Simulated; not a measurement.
## Run report: C3H7BO, molecular dynamics (part 1 of 2)

System: C3H7BO, SMILES BC(C)C=O.
Method: RKS r2SCAN-d3bjatm/6-31G*.

The geometry comes from this level: PBE0-D4/def2-TZVP. Figures and captions count atoms from 1; the log counts them from 0 in places.

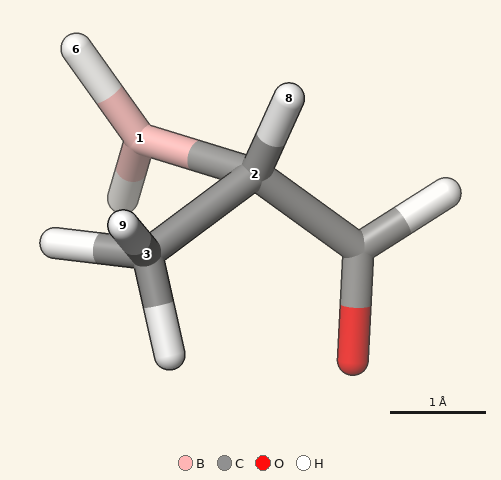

*The starting structure (stick view, seen at a tilt; atoms are numbered from 1 in the order of the input).*

Bond lengths as drawn: B–C 1.56 Å, B–H 1.19 Å, C–C 1.48 to 1.54 Å, C–H 1.09 to 1.13 Å and C–O 1.20 Å.

Input:
```yaml
crystal:
  periodic: [false, false, false]
  atoms:
    - {symbol: B, position_ang: [-0.616601, 0.406727, 1.052452]}
    - {symbol: C, position_ang: [0.430830, 0.461468, -0.100851]}
    - {symbol: C, position_ang: [0.427162, -1.031374, 0.261161]}
    - {symbol: C, position_ang: [-0.077729, 0.759044, -1.456669]}
    - {symbol: O, position_ang: [-0.694574, -0.007578, -2.150489]}
    - {symbol: H, position_ang: [-0.251340, 0.588500, 2.174480]}
    - {symbol: H, position_ang: [-1.768170, 0.248704, 0.782922]}
    - {symbol: H, position_ang: [1.360666, 0.975276, 0.128559]}
    - {symbol: H, position_ang: [1.379795, -1.361763, 0.665020]}
    - {symbol: H, position_ang: [-0.322698, -1.269107, 1.074537]}
    - {symbol: H, position_ang: [0.077889, -1.615975, -0.588579]}
    - {symbol: H, position_ang: [0.131769, 1.790982, -1.808442]}
basis:
  gaussian: {orbitals: "6-31G*"}
hamiltonian: {xc: {name: r2SCAN}, dispersion: d3bjatm}
md: {timestep: 0.5 fs, n_steps: 20, ensemble: nvt_langevin, temperature: 700, initial_velocities: maxwell_boltzmann, friction: 0.01, seed: 451}
```

Run on 4 threads of Arm Neoverse V1, 23 GiB of memory available, shared host.

Run as:
```bash
dft run in.yaml --threads 4 --pin off --events-out ev --progress --plain --max-ram 10444MiB
```

The program's output:
```
Functional definition: r2SCAN
  name "r2SCAN"
  cite "Furness, Kaplan, Ning, Perdew & Sun, J. Phys. Chem. Lett. 11, 8208 (2020) doi:10.1021/acs.jpclett.0c02405"
  cite "Furness, Kaplan, Ning, Perdew & Sun, J. Phys. Chem. Lett. 11, 9248 (2020) doi:10.1021/acs.jpclett.0c03077"
  parent r2scan
  parameter k0 = 0.174
  parameter k1 = 0.065
  parameter a1 = 4.9479
  exchange = r2scan_x(k0 = k0, k1 = k1, a1 = a1)
  correlation = r2scan_c
1085 factors; their error is unknown
mean field evaluation 1: about -5937.7607 eV, gradient 5.3e1 eV
mean field evaluation 2: about -5928.4873 eV, gradient 8.6e1 eV
mean field evaluation 4: about -5943.7685 eV, gradient 5.5e0 eV
mean field evaluation 8: about -5943.7571 eV, gradient 4.1e-1 eV
mean field evaluation 16: about -5943.7574 eV, gradient 4.3e-5 eV
mean field -5943.75740543 eV, -218.4290558259 hartree, gradient 4.3e-5 eV, S^2 0.000000; 0 other end points of the search recorded, 0 dependent functions left out
the calculation of the forces begins
reference -5943.75741193 eV, -218.4290560649 hartree; 19, 19 occupied and 70, 70 virtual orbitals, 1085 factors
md step     0: t =     0.00 fs  T =   641.7 K  F+E_penalty+E_count = -5943.82217411 eV  E_kin = 0.995302 eV  (28 SCF iters)
these checks for a lower state are left out or cut short: starts, cluster_reference, orbital_swaps, neighbouring_geometries, increment
1085 factors; their error is unknown
mean field -5943.73805074 eV, -218.4283445545 hartree, gradient 1.3e-5 eV, S^2 0.000000; 0 other end points of the search recorded, 0 dependent functions left out
[... from here on the field's lines of each further geometry are left out, up to the last ...]
md step     1: t =     0.50 fs  T =   634.4 K  F+E_penalty+E_count = -5943.80292285 eV  E_kin = 0.984078 eV  (31 SCF iters)
md step     2: t =     1.00 fs  T =   633.9 K  F+E_penalty+E_count = -5943.75115190 eV  E_kin = 0.983242 eV  (30 SCF iters)
md step     3: t =     1.50 fs  T =   563.7 K  F+E_penalty+E_count = -5943.68063978 eV  E_kin = 0.874290 eV  (29 SCF iters)
md step     4: t =     2.00 fs  T =   512.4 K  F+E_penalty+E_count = -5943.60883978 eV  E_kin = 0.794797 eV  (30 SCF iters)
md step     5: t =     2.50 fs  T =   458.9 K  F+E_penalty+E_count = -5943.54881733 eV  E_kin = 0.711815 eV  (31 SCF iters)
md step     6: t =     3.00 fs  T =   448.3 K  F+E_penalty+E_count = -5943.51460242 eV  E_kin = 0.695408 eV  (30 SCF iters)
md step     7: t =     3.50 fs  T =   428.7 K  F+E_penalty+E_count = -5943.50986287 eV  E_kin = 0.664979 eV  (31 SCF iters)
md step     8: t =     4.00 fs  T =   481.1 K  F+E_penalty+E_count = -5943.52580540 eV  E_kin = 0.746237 eV  (30 SCF iters)
md step     9: t =     4.50 fs  T =   462.5 K  F+E_penalty+E_count = -5943.55546279 eV  E_kin = 0.717393 eV  (31 SCF iters)
md step    10: t =     5.00 fs  T =   504.8 K  F+E_penalty+E_count = -5943.58652574 eV  E_kin = 0.782941 eV  (30 SCF iters)
md step    11: t =     5.50 fs  T =   508.7 K  F+E_penalty+E_count = -5943.60607811 eV  E_kin = 0.789046 eV  (30 SCF iters)
md step    12: t =     6.00 fs  T =   542.1 K  F+E_penalty+E_count = -5943.60721449 eV  E_kin = 0.840840 eV  (30 SCF iters)
md step    13: t =     6.50 fs  T =   560.7 K  F+E_penalty+E_count = -5943.58247755 eV  E_kin = 0.869657 eV  (30 SCF iters)
md step    14: t =     7.00 fs  T =   541.8 K  F+E_penalty+E_count = -5943.53031174 eV  E_kin = 0.840339 eV  (30 SCF iters)
md step    15: t =     7.50 fs  T =   519.7 K  F+E_penalty+E_count = -5943.46039572 eV  E_kin = 0.806189 eV  (31 SCF iters)
md step    16: t =     8.00 fs  T =   467.8 K  F+E_penalty+E_count = -5943.39033724 eV  E_kin = 0.725650 eV  (30 SCF iters)
md step    17: t =     8.50 fs  T =   471.7 K  F+E_penalty+E_count = -5943.34208628 eV  E_kin = 0.731596 eV  (32 SCF iters)
md step    18: t =     9.00 fs  T =   496.1 K  F+E_penalty+E_count = -5943.33407341 eV  E_kin = 0.769486 eV  (47 SCF iters)
md step    19: t =     9.50 fs  T =   546.5 K  F+E_penalty+E_count = -5943.37276900 eV  E_kin = 0.847753 eV  (31 SCF iters)
the calculation of the forces begins
reference -5943.37384436 eV, -218.4149602167 hartree; 19, 19 occupied and 70, 70 virtual orbitals, 1085 factors
1085 factors; their error is unknown
mean field evaluation 192: about -5943.4459 eV, gradient 1.7e0 eV
mean field -5943.37383786 eV, -218.4149599780 hartree, gradient 1.4e-5 eV, S^2 0.000000; 1 other end points of the search recorded, 0 dependent functions left out
the calculation of the forces begins
reference -5943.37384436 eV, -218.4149602167 hartree; 19, 19 occupied and 70, 70 virtual orbitals, 1085 factors
md step    20: t =    10.00 fs  T =   570.3 K  F+E_penalty+E_count = -5943.43884171 eV  E_kin = 0.884588 eV  (48 SCF iters)
```

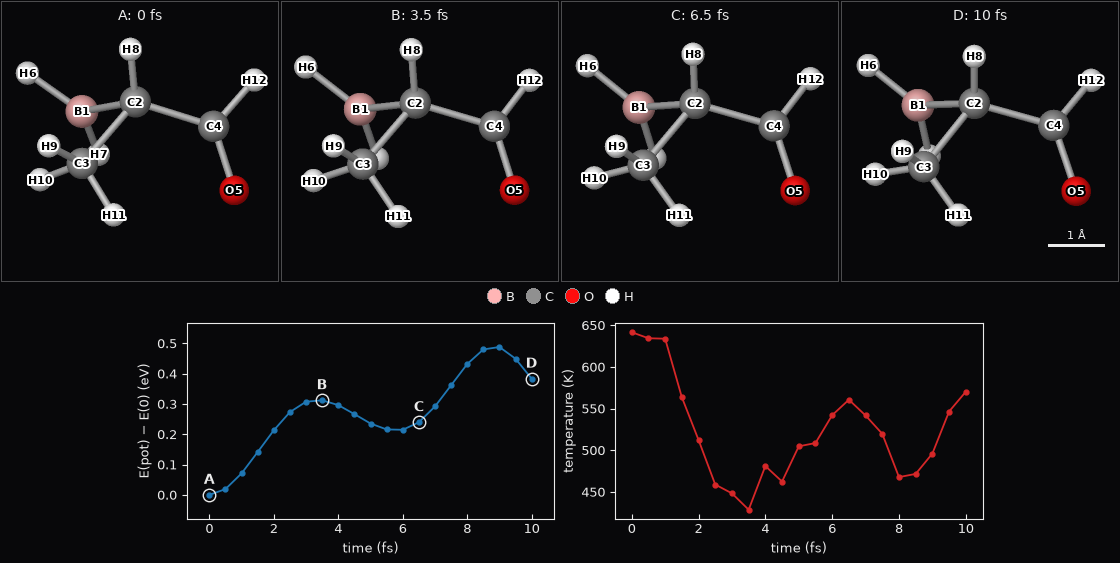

*Frames of the molecular dynamics (ball-and-stick, seen at a tilt) above the curves, on which the letters mark them.*

The trajectory kept here has 21 frames over 10 fs. The temperature starts at 642 K, ranges from 429 to 642 K and averages 521 K over the second half. The potential energy ends 0.383 eV above its first value. After an unweighted best fit of the last frame on the first, the root-mean-square displacement is 0.16 Å.

```
Total energy: -5943.43884821 eV, -218.4173490642 hartree
Atom 0 at    -0.656108     0.470933     1.158284 Å, force     0.289782    -0.180016    -2.252664 eV/Å
Atom 1 at     0.377438     0.441165    -0.055003 Å, force    -0.601978     0.311226     0.278976 eV/Å
Atom 2 at     0.352770    -1.068609     0.227624 Å, force     2.468812     0.745708    -0.674326 eV/Å
Atom 3 at    -0.058592     0.806358    -1.426654 Å, force    -2.222169    -1.154430    -1.018277 eV/Å
Atom 4 at    -0.545165    -0.013372    -2.230289 Å, force     1.036231     1.621681     1.096048 eV/Å
Atom 5 at    -0.358692     0.705000     2.239345 Å, force     0.519815     0.176311     1.257760 eV/Å
Atom 6 at    -1.737095     0.115760     0.844739 Å, force    -0.561105     0.161677     0.073982 eV/Å
Atom 7 at     1.349810     0.856910     0.074121 Å, force     0.921195     0.654305     0.679767 eV/Å
Atom 8 at     1.392898    -1.415708     0.405860 Å, force    -0.547739    -0.003737    -0.159970 eV/Å
Atom 9 at    -0.171450    -1.318069     1.112068 Å, force    -1.131972    -0.747236     1.524698 eV/Å
Atom 10 at    -0.103327    -1.499172    -0.629749 Å, force    -0.599875    -0.884126    -0.681229 eV/Å
Atom 11 at    -0.105034     1.922078    -1.632081 Å, force     0.429003    -0.701363    -0.124767 eV/Å
Dipole moment:     0.345372     0.073693     0.393186 e Å
```

Trajectory as extended XYZ (Å, eV, eV/Å), 21 frames, from step=0 to step=20:
```
12
Properties=species:S:1:pos:R:3:forces:R:3 step=0 time_fs=0.0 energy=-5943.82217 temperature=641.7
B    -0.6166    0.4067    1.0525   -0.1159   0.1218   0.0818
C     0.4308    0.4615   -0.1009    0.1122   0.1360   0.0626
C     0.4272   -1.0314    0.2612   -0.0472  -0.1247   0.0638
C    -0.0777    0.7590   -1.4567    0.4252   0.5520   0.3825
O    -0.6946   -0.0076   -2.1505   -0.6200  -0.7632  -0.6323
H    -0.2513    0.5885    2.1745    0.0270   0.0061   0.0735
H    -1.7682    0.2487    0.7829   -0.0735  -0.0272  -0.0237
H     1.3607    0.9753    0.1286    0.1504   0.0718   0.0718
H     1.3798   -1.3618    0.6650    0.1481  -0.0496   0.0610
H    -0.3227   -1.2691    1.0745   -0.0128  -0.0597   0.0264
H     0.0779   -1.6160   -0.5886   -0.0536  -0.0644  -0.1513
H     0.1318    1.7910   -1.8084    0.0602   0.2010  -0.0163
12
Properties=species:S:1:pos:R:3:forces:R:3 step=1 time_fs=0.5 energy=-5943.80292 temperature=634.4
B    -0.6182    0.4105    1.0580   -0.2181   0.0458   0.1358
C     0.4276    0.4583   -0.1005    0.4590   0.3596   0.1889
C     0.4256   -1.0328    0.2594   -0.7473  -0.1705   0.0814
C    -0.0774    0.7607   -1.4594    0.4111   0.3326   0.8502
O    -0.6873   -0.0070   -2.1527   -0.7406  -0.9341  -0.8675
H    -0.2459    0.6007    2.1873   -0.0833  -0.0361  -0.1561
H    -1.7758    0.2338    0.7756    0.1676   0.0549   0.0895
H     1.3734    0.9703    0.1261   -0.2084  -0.0882   0.0106
H     1.3711   -1.3574    0.6534    0.5183  -0.2217   0.1702
H    -0.3269   -1.2834    1.0900    0.2508   0.1213  -0.2975
H     0.0588   -1.6055   -0.5974    0.0397  -0.0456   0.0036
H     0.1126    1.7890   -1.7884    0.1512   0.5821  -0.2090
12
Properties=species:S:1:pos:R:3:forces:R:3 step=2 time_fs=1.0 energy=-5943.75115 temperature=633.9
B    -0.6199    0.4143    1.0637   -0.2668  -0.0201   0.1815
C     0.4240    0.4557   -0.1003    0.7938   0.5385   0.3262
C     0.4239   -1.0343    0.2575   -1.4227  -0.2086   0.0387
C    -0.0771    0.7626   -1.4620    0.3912   0.1033   1.2810
O    -0.6799   -0.0064   -2.1554   -0.8369  -1.0735  -1.0818
H    -0.2407    0.6120    2.2005   -0.1886  -0.0778  -0.3743
H    -1.7812    0.2203    0.7678    0.3472   0.1301   0.1948
H     1.3860    0.9650    0.1242   -0.5438  -0.2253  -0.0465
H     1.3627   -1.3539    0.6418    0.8911  -0.3880   0.2775
H    -0.3305   -1.2972    1.1049    0.4703   0.2833  -0.5826
H     0.0401   -1.5955   -0.6069    0.1428  -0.0141   0.1799
H     0.0944    1.7885   -1.7674    0.2224   0.9521  -0.3945
12
Properties=species:S:1:pos:R:3:forces:R:3 step=3 time_fs=1.5 energy=-5943.68064 temperature=563.7
B    -0.6214    0.4179    1.0698   -0.2849  -0.0758   0.1907
C     0.4204    0.4532   -0.1001    1.0842   0.6946   0.4568
C     0.4215   -1.0356    0.2558   -1.9971  -0.2677  -0.0570
C    -0.0765    0.7648   -1.4640    0.3451  -0.1128   1.6277
O    -0.6724   -0.0058   -2.1583   -0.8919  -1.1596  -1.2531
H    -0.2370    0.6221    2.2131   -0.2729  -0.1140  -0.5521
H    -1.7841    0.2085    0.7605    0.4710   0.1956   0.2884
H     1.3971    0.9604    0.1216   -0.8298  -0.3410  -0.0870
H     1.3557   -1.3501    0.6309    1.2122  -0.5362   0.3636
H    -0.3330   -1.3098    1.1183    0.6353   0.4191  -0.8131
H     0.0220   -1.5877   -0.6169    0.2581   0.0409   0.3838
H     0.0770    1.7902   -1.7465    0.2708   1.2571  -0.5486
12
Properties=species:S:1:pos:R:3:forces:R:3 step=4 time_fs=2.0 energy=-5943.60884 temperature=512.4
B    -0.6228    0.4214    1.0761   -0.3126  -0.1275   0.1492
C     0.4172    0.4510   -0.0998    1.2815   0.8071   0.5741
C     0.4183   -1.0367    0.2540   -2.4002  -0.3630  -0.1513
C    -0.0757    0.7672   -1.4651    0.2811  -0.2784   1.8694
O    -0.6651   -0.0051   -2.1613   -0.9078  -1.1938  -1.3738
H    -0.2349    0.6321    2.2236   -0.3316  -0.1436  -0.6743
H    -1.7866    0.1979    0.7546    0.5774   0.2560   0.3725
H     1.4052    0.9559    0.1193   -1.0280  -0.4171  -0.1090
H     1.3514   -1.3469    0.6204    1.4177  -0.6424   0.4063
H    -0.3337   -1.3209    1.1310    0.7553   0.5302  -1.0031
H     0.0051   -1.5818   -0.6271    0.3710   0.1104   0.5994
H     0.0609    1.7943   -1.7268    0.2962   1.4620  -0.6595
12
Properties=species:S:1:pos:R:3:forces:R:3 step=5 time_fs=2.5 energy=-5943.54882 temperature=458.9
B    -0.6244    0.4249    1.0825   -0.3392  -0.1763   0.0748
C     0.4142    0.4490   -0.0996    1.4019   0.8895   0.6944
C     0.4148   -1.0373    0.2522   -2.5761  -0.5068  -0.1833
C    -0.0745    0.7695   -1.4654    0.1934  -0.3648   1.9969
O    -0.6580   -0.0047   -2.1643   -0.8814  -1.1737  -1.4372
H    -0.2341    0.6417    2.2325   -0.3714  -0.1674  -0.7581
H    -1.7892    0.1882    0.7511    0.6697   0.3108   0.4441
H     1.4102    0.9513    0.1186   -1.1567  -0.4591  -0.1235
H     1.3515   -1.3442    0.6103    1.4405  -0.6865   0.3838
H    -0.3328   -1.3311    1.1430    0.8465   0.6240  -1.1638
H    -0.0102   -1.5766   -0.6369    0.4706   0.1727   0.7964
H     0.0458    1.8008   -1.7090    0.3021   1.5376  -0.7245
12
Properties=species:S:1:pos:R:3:forces:R:3 step=6 time_fs=3.0 energy=-5943.51460 temperature=448.3
B    -0.6267    0.4286    1.0889   -0.3417  -0.2112  -0.0340
C     0.4113    0.4469   -0.0990    1.4527   0.9619   0.7891
C     0.4106   -1.0379    0.2505   -2.4833  -0.6711  -0.1400
C    -0.0729    0.7716   -1.4652    0.0743  -0.3685   2.0237
O    -0.6511   -0.0047   -2.1673   -0.8153  -1.0998  -1.4475
H    -0.2349    0.6512    2.2393   -0.3912  -0.1857  -0.7954
H    -1.7910    0.1802    0.7493    0.7239   0.3526   0.4994
H     1.4121    0.9467    0.1168   -1.2134  -0.4719  -0.1146
H     1.3556   -1.3429    0.6015    1.2680  -0.6641   0.2927
H    -0.3295   -1.3392    1.1525    0.8889   0.6849  -1.2687
H    -0.0236   -1.5711   -0.6452    0.5422   0.2041   0.9406
H     0.0319    1.8098   -1.6935    0.2949   1.4688  -0.7453
```

The run behind this (12 atoms in its input) took 35 s of wall time on 4 threads of Arm Neoverse V1. The machine was shared, so the time is rough. The program was a development build.
